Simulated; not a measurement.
# Where Te_H puts its levels in the gap of AlH3 (R-3c)

Charge states of Te_H in AlH3 (R-3c), set against the band edges. Model: a cell of 64 host atoms with 1 H taken out and 1 Te put in.

Method: place-levels on r2SCAN runs: charge-transition levels and formation energies with image-charge correction and potential alignment at the atomic sites; PAW set soft_1.

### Step 1. Starting point

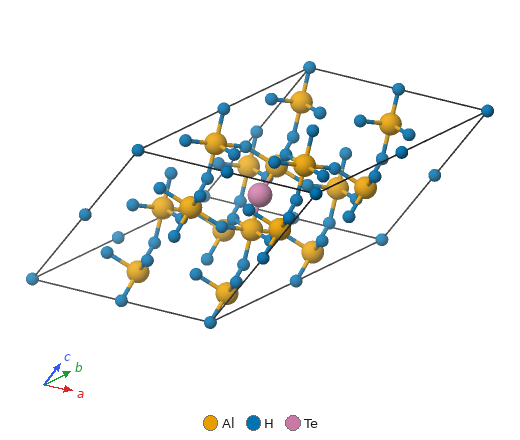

The cell as given, from a free direction (aluminium orange, hydrogen blue, tellurium pink). Bonds to atoms that aren't drawn are left out. Some periodic images of atoms are drawn too.

The cell holds 64 atoms: 16 Al, 47 H and 1 Te. Cell: a = 9.361 Å, b = 9.361 Å, c = 9.361 Å, α = 56.5°, β = 56.5°, γ = 56.5°. It derives from AlH3 (space group R-3c). Nearest the centre at fractional (0.375, 0.561, 0.689): Te28 at 0.00 Å, Al25 at 1.71 Å, Al58 at 1.71 Å, H13 at 2.41 Å, H29 at 2.41 Å, H23 at 2.41 Å, H31 at 2.41 Å, H32 at 2.42 Å.

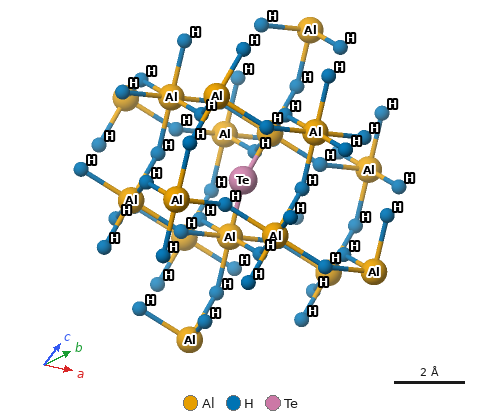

The atoms within 5 Å of the centre. Bonds to atoms that aren't drawn are left out.

Known beforehand: the electronic dielectric constant, (5.03, 5.03, 5.22), and the static one, (11.55, 11.55, 14.49), computed on the host (DFPT, PBEsol, on the LDA cell), and a cell off the functional's own equilibrium shifts the ionic part.

The cell's shortest repeat is 8.9 Å.

### Step 2. The runs of each charge state

Levels follow from differences of total energies between charge states, each relaxed by itself.

Random displacements of about 0.05 Å break the site symmetry at the start, so that the relaxation can reach a distorted minimum if there is one. Forces are taken at the zone centre alone. The cell holds 1 electron more than the neutral one, with a uniform background that keeps it neutral on the whole.

The sampling was tested on the host first: at the k-points planned (1x1x1 Gamma-centred) its energy lies 0.024 eV an atom from the dense-mesh value, so the final energies take a denser sampling.

One of the inputs; charge, spin and start change from state to state.

qm1.relax_smeared/input.yaml reads:

```yaml
crystal:
  lattice:
    - [4.43078852, 2.55811698, 7.83939977]
    - [-4.43078852, 2.55811698, 7.83939977]
    - [0.0, -5.11623385, 7.8393998]
  atoms:
    - { symbol: Al, position: [0.25, 0.25, 0.25] }
    - { symbol: Al, position: [0.0, 0.0, 0.0] }
    - { symbol: H, position: [0.18873475, 0.375, 0.06126525] }
[... 5 atom lines left out ...]
    - { symbol: Al, position: [0.25, 0.25, 0.75] }
[... 3 atom lines left out ...]
    - { symbol: H, position: [0.43873475, 0.31126525, 0.625] }
    - { symbol: H, position: [0.125, 0.43873475, 0.81126525] }
[... 3 atom lines left out ...]
    - { symbol: Al, position: [0.0, 0.5, 0.0] }
[... 4 atom lines left out ...]
    - { symbol: H, position: [0.31126525, 0.625, 0.43873475] }
[... 1 atom line left out ...]
    - { symbol: Al, position: [0.25, 0.75, 0.75] }
[... 1 atom line left out ...]
    - { symbol: H, position: [0.18873475, 0.875, 0.56126525] }
    - { symbol: Te, position: [0.375, 0.56126525, 0.68873475] }
    - { symbol: H, position: [0.43873475, 0.81126525, 0.625] }
    - { symbol: H, position: [0.125, 0.93873475, 0.81126525] }
    - { symbol: H, position: [0.31126525, 0.625, 0.93873475] }
    - { symbol: H, position: [0.06126525, 0.68873475, 0.875] }
[... 8 atom lines left out ...]
    - { symbol: Al, position: [0.75, 0.25, 0.75] }
[... 1 atom line left out ...]
    - { symbol: H, position: [0.68873475, 0.375, 0.56126525] }
[... 2 atom lines left out ...]
    - { symbol: H, position: [0.625, 0.43873475, 0.81126525] }
[... 1 atom line left out ...]
    - { symbol: H, position: [0.56126525, 0.18873475, 0.875] }
[... 1 atom line left out ...]
    - { symbol: Al, position: [0.5, 0.5, 0.0] }
[... 5 atom lines left out ...]
    - { symbol: H, position: [0.56126525, 0.68873475, 0.375] }
[... 1 atom line left out ...]
    - { symbol: Al, position: [0.5, 0.5, 0.5] }
[... 5 atom lines left out ...]
    - { symbol: H, position: [0.56126525, 0.68873475, 0.875] }
  host:
    repeats: [2, 2, 2]
    atoms:
      - { symbol: Al, position: [0.5, 0.5, 0.5] }
      - { symbol: Al, position: [0.0, 0.0, 0.0] }
      # ... 6 more atoms of the perfect host
total_charge: -1
basis:
  ecutwfc: 500
  xc_grid: 2
hamiltonian:
  xc: r2scan
  pseudopotentials: { kind: paw, paw: { folder: soft_1 } }
kpoints:
  mp_grid: { grid: [1, 1, 1] }
scf:
  occupations: { method: fermi_dirac, width: 0.01 }
  max_iter: 80
output:
  forces: true
  charged_corrections:
    epsilon: [5.03, 5.03, 5.22]
    static_epsilon: [11.55, 11.55, 14.49]
    defect_position: [0.375, 0.561265, 0.688735]
relax:
  f_tol: 0.01
  max_steps: 80
  random_displacement: { amplitude: 0.05, seed: 8024 }
checkpoint:
  write: "../qm1.relax_smeared.run"
  compress: false
  write_wavefunctions: true
  write_every: 100000
```

On the command line:

```console
> dft run input.yaml --threads 4 --pin off --max-ram 7536MiB --backend cpu --events-out ev --progress --plain --runs-dir out
```

The relaxed structure is kept and the sampling changed to a 2×2×2 shifted mesh.

The run of this state that the levels use, under r2SCAN:

qm1.point/input.yaml reads:

```yaml
crystal:
  checkpoint: "../qm1.relax_smeared.run"
  host: checkpoint
total_charge: -1
basis:
  ecutwfc: 500
  xc_grid: 2
hamiltonian:
  xc: r2scan
  pseudopotentials: { kind: paw, paw: { folder: soft_1 } }
kpoints:
  mp_grid: { grid: [2, 2, 2], shift: [0.5, 0.5, 0.5] }
scf:
  occupations: { method: fermi_dirac, width: 0.01 }
  max_iter: 80
output:
  forces: true
  eigenvalues: true
  charged_corrections:
    epsilon: [5.03, 5.03, 5.22]
    static_epsilon: [11.55, 11.55, 14.49]
    defect_position: [0.375, 0.561265, 0.688735]
  eigenstates: { localisation: true }
  populations: true
  band_densities: [{ bands: [v1, v1] }, { bands: [c1, c1] }]
  write_density: true
  write_potential: true
  volumetric_format: npy
  elf: true
checkpoint:
  read: "../qm1.relax_smeared.run"
  write: "../qm1.point.run"
  compress: false
  write_wavefunctions: false
  write_every: 100000
```

Relaxations under r2SCAN at the zone centre alone; times on 4 threads of Arm Neoverse V2, shared host:

| charge | moment (μB) | occupations | outcome | steps | largest displacement against the far atoms (Å) | time |
| --- | --- | --- | --- | --- | --- | --- |
| −1 | 0 | fermi-dirac | converged | 13 | 0.68 | 48 s |
| 0 | 1 | fermi-dirac | converged | 10 | 0.73 | 95 s |

Single points under r2SCAN at a 2×2×2 shifted mesh; times on 4 threads of Arm Neoverse V2, shared host:

| charge | moment (μB) | occupations | outcome | time |
| --- | --- | --- | --- | --- |
| −1 | 0 | fermi-dirac | converged | 25 s |
| 0 | 1 | fermi-dirac | converged | 77 s |

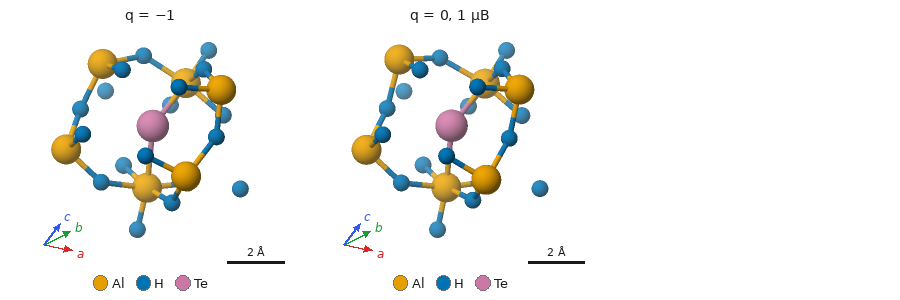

The structures near the centre after relaxation with r2SCAN, by charge. Bonds to atoms that aren't drawn are left out.

Distances (Å) from Te28 to the nearest atoms after relaxation with r2SCAN:

| charge | moment (μB) | 1. | 2. | 3. | 4. | 5. | 6. |
| --- | --- | --- | --- | --- | --- | --- | --- |
| −1 | 0 | Al 2.44 | Al 2.44 | H 2.57 | H 2.57 | H 2.72 | H 2.73 |
| 0 | 1 | Al 2.45 | Al 2.46 | H 2.47 | H 2.47 | H 2.54 | H 2.54 |

### Step 3. place-levels, r2SCAN

A charged cell interacts with its images and the background, and its potential has another zero than the host's. place-levels removes the first by a point-charge model, screened by the static dielectric constant since the ions have relaxed around the charge, and the second by comparing potentials at atoms far from the defect.

The host is a run of the defect-free crystal in the same cutoffs, grids and k-points, so that basis and sampling errors cancel in part in the differences. The host is run in a cell of 8 atoms on a matching mesh. Its band edges are searched through the zone by a band path, so the gap is smaller than, or equal to, that on the mesh. Chemical potentials are energies per atom of H (H2 molecule) and Te (trigonal tellurium), run with the same functional and cutoff.

levels.point.yaml reads:

```yaml
host:
  run: host.point.run
states: [qm1.point.run, q0_M1.point.run]
geometry_from:
  qm1.point.run: qm1.relax_smeared.run
  q0_M1.point.run: q0_M1.relax_smeared.run
  host.point.run: host.relax.run
chemical_potentials:
  H:
    energy: -15.945394
    dataset: "<sha256 of the dataset>"
  Te:
    energy: -6994.903559
    dataset: <sha256 of the dataset>
epsilon: [5.03, 5.03, 5.22]
static_epsilon: [11.55, 11.55, 14.49]
vertical:
  - { from: qm1.point.run, to: qm1.point_neutral.run }
```

On the command line:

```console
> dft place-levels levels.point.yaml -- --threads 4 --pin off --max-ram 7536MiB
```

Numbers of over 12 decimals in the logs are rounded to 6 here.

The log of the run:

```text
[... repeated set-up lines and file paths are left out, and long positions are rounded to six places ...]
(0/-1) 2.615 eV above the valence edge, 0.430 eV under the conduction edge
formation energy of charge 0: +4.888 eV with the Fermi level at the valence edge
formation energy of charge -1: +7.503 eV with the Fermi level at the valence edge
vertical -1 to 0: no energy, since no alignment is typed
  the change from vertical[0].from (qm1.point.run) to vertical[0].to (qm1.point_neutral.run): by its potential at epsilon [5.03, 5.03, 5.22] it stands at 0.374 0.467 0.784, with an rms radius of about 1.8 Å (1.4 0.8 0.8 Å across the planes of the cell's [...]
  edges by r2scan, gap 3.045 eV; the host is sampled to repeats of 17.72 Å
  the defect's cells are sampled to repeats of 17.72 Å, like sampling
  charge 0: +0.000 eV for its dipole among its images, +0.000 omitted
  charge -1: -16386.9908 eV with its correction of -0.598 eV, at epsilon [11.55, 11.55, 14.49], aligned at sites: +0.8037 eV, mean over 4 atomic sites at or beyond 4.43 Å from the defect at [0.3750, 0.5613, 0.6887], with +0.000000 for the charge's moments and [...]
  of states[1] (q0_M1.point.run): its alignment with the host at atomic sites is doubtful: the cell is too small to show whether the defect's potential has decayed: take a larger one; [...]
  of states[0] (qm1.point.run): it parts from the run at its places by a charge that spreads by about 1.4 Å along one vector (1.3 Å or more is wide), by its potential at epsilon [5.03, 5.03, 5.22], taken for that of held ions (one typed too small widens it), [...]
  of vertical[0].from (qm1.point.run): its sublattices stand up to 0.0399 Å off the host's, which by the two runs' forces adds about +0.04 eV to its energy against the host's, and moves the band edges: relax the crystal first, and build the cells on it; [...]
  of vertical[0].to (qm1.point_neutral.run): stability_check_not_made
```

It took 0.18 s on 4 threads of Arm Neoverse V2, shared host.

Levels between the charges placed, in eV above the valence top:

|  | gap (eV) | (0/−1) |
| --- | --- | --- |
| r2SCAN | 3.05 | 2.62 |

Corrections by state:

| charge | moment (μB) | image terms and alignment (eV) | band filling (eV) | ε used | over the lowest of its charge, as the program ranks them, band filling apart (eV) |
| --- | --- | --- | --- | --- | --- |
| 0 | 1.0 | 0.000 | - | - | 0.000 |
| −1 | 0.0 | -0.598 | - | principal values (11.55, 11.55, 14.49) | 0.000 |

The charged structures listed were also run neutral, and place-levels reads from each pair, by the potential or the spins, how wide the charge is by which they differ; that can be the carrier of either run.

| charge | rms radius (Å) | spread where it is widest against the cell (Å) | wide from (Å) | reading |
| --- | --- | --- | --- | --- |
| −1 | 1.8 | 1.44 | 1.26 | wide |

The neutral runs of these pairs need not share the spin of the lowest neutral state, and very wide values only mean spread over the cell.

From the program's caveats on the states, each cut to its opening words:

- charge 0 (1 μB), −1: its alignment with the host at atomic sites is doubtful: the cell is too small to show whether the defect's potential has decayed: take a larger one
- charge 0 (1 μB), −1: its alignment with the host at atomic sites is doubtful: the bonds of the host's hydrogens, which are not read, differ in the charged cell from the host's by [...]
- charge 0 (1 μB): its sublattices stand up to 0.0582 Å off the host's, which by the two runs' forces adds about +0.07 eV to its energy against the host's, and moves the band [...]
- charge 0 (1 μB): flagged: stability check not made
- charge −1: it parts from the run at its places by a charge that spreads by about 1.4 Å along one vector (1.3 Å or more is wide), by its potential at epsilon [5.03, 5.03, [...]
- charge −1: the host's ions (past the first shell or, of a walk that freed a part, those that it held) aren't shown at rest: they stand up to 0.468 Å off their sites, 2.89 [...]
- charge −1: its sublattices stand up to 0.0399 Å off the host's, which by the two runs' forces adds about +0.04 eV to its energy against the host's, and moves the band [...]

Chemical potentials of the elements' reference phases, run alike. Formation energy by charge state (elemental references; gap 3.05 eV):

| charge | at valence top (eV) | at conduction bottom (eV) | correction included (eV) |
| --- | --- | --- | --- |
| 0 | 4.89 | 4.89 | 0.00 |
| −1 | 7.50 | 4.46 | -0.60 |

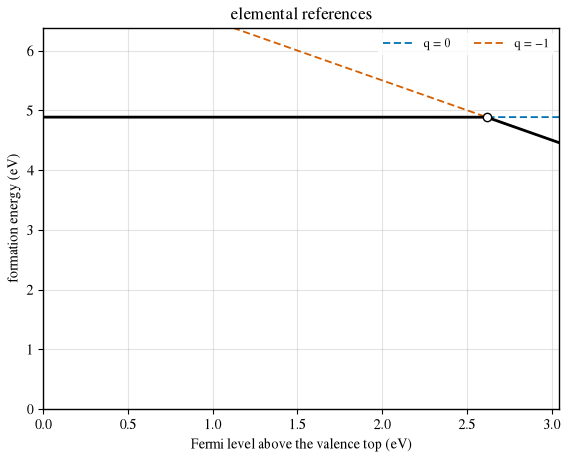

Formation energy against Fermi level; the thick line follows the lowest charge state and circles mark the transition levels.

Charge transition levels, in eV, zero at the valence-band top of the host:

|  | conduction bottom | valence top |
| --- | --- | --- |
| Te_H | 3.05 | 0.00 |

|  | level | energy (eV) |
| --- | --- | --- |
| Te_H | (0/−1) | 2.62 |

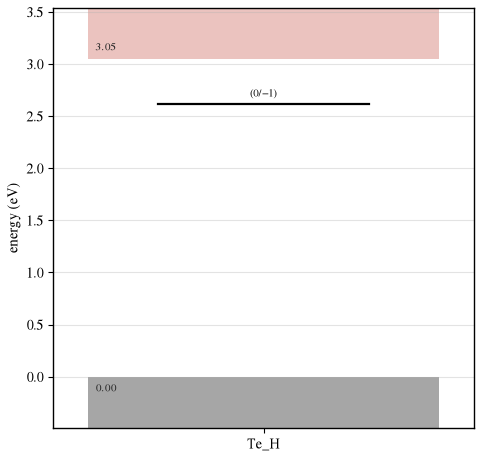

Charge transition levels. Shaded: valence and conduction bands.

### Step 4. The same at the relaxations' own k-points

The relaxations' own energies give the levels at their sampling, for comparison.

levels.relax_mesh.yaml reads:

```yaml
host:
  run: host.relax.run
states: [qm1.relax_smeared.run, q0_M1.relax_smeared.run]
chemical_potentials:
  H:
    energy: -15.945394
    dataset: "<sha256 of the dataset>"
  Te:
    energy: -6994.903559
    dataset: <sha256 of the dataset>
```

On the command line:

```console
> dft place-levels levels.relax_mesh.yaml -- --threads 4 --pin off --max-ram 7536MiB
```

The log of the run:

```text
(0/-1) 2.217 eV above the valence edge, 0.810 eV under the conduction edge
formation energy of charge 0: +3.652 eV with the Fermi level at the valence edge
formation energy of charge -1: +5.868 eV with the Fermi level at the valence edge
  edges by r2scan, gap 3.026 eV; the host is sampled to repeats of 8.86 Å
[... the lines on each state left out ...]
```

It took 0.07 s on 4 threads.

Levels between neighbouring charges, in eV above the valence top:

|  | gap (eV) | (0/−1) |
| --- | --- | --- |
| the zone centre alone | 3.03 | 2.22 |
| a 2×2×2 shifted mesh | 3.05 | 2.62 |

Going from the zone centre alone to a 2×2×2 shifted mesh moves the levels that carry no band-filling term by up to 0.40 eV and formation energies against the elements by up to 1.63 eV.

### Step 5. Summary of results

```yaml
gap_of_the_host: 3.05 eV (r2SCAN)
level_0_minus_1: 2.62 eV above the valence top
lowest_of_the_charges_placed_just_above_the_valence_top_0p02_ev: 0
lowest_of_the_charges_placed_just_below_the_conduction_bottom_0p02_ev: −1
lowest_formation_energy_at_mid_gap_of_the_charges_run_elemental_references: 4.89 eV
```

Of the charges placed (−1 and 0), the lowest changes at 2.62 eV (0/−1) above the valence top, in a gap of 3.05 eV. (0/−1) lies nearer to a band edge than the share of the finite-size correction in it (0.60 eV), and that correction holds for a localised charge alone. Charges above 0 and below −1 were not placed, so these runs say nothing of levels that involve them. States placed: 0 at 1 μB; −1 at 0 μB. Other spin states or structures, where not listed, weren't placed. Te is taken at its element; compounds, which aren't counted here, bound the chemical potentials and would shift these formation energies. Going from the zone centre alone to a 2×2×2 shifted mesh moves the levels that carry no band-filling term by up to 0.40 eV and formation energies against the elements by up to 1.63 eV. The program doubts the alignment of potentials for at least one state, a sign that the cell is small. Keep in mind: the images are only 8.9 Å apart; r2SCAN makes the gap too small and tends to spread out bound carriers; spin–orbit coupling, which can matter with heavy atoms, is left out; force components of up to 0.39 eV/Å remain in a run at the final settings.

[Logs are printed without paths, hosts, clocks, repeated set-up lines and the standing remarks that a program may print on its own settings, such as how far it seeks lower states.]

[Hosts, paths, dates, database ids (printed as entryN), source tags and the programs' standing remarks are cut or masked in the printed files.]

[Where a table of states has a column of steps, it counts the stored structures, which are thinned; the runs took as many ionic steps or more.]

[A defect's name tells the site on which it was built; relaxed atoms can leave that site.]

[For some hosts the program warned that the k-mesh of the response run may be too coarse for force constants and the static dielectric constant; such warnings are not shown here.]
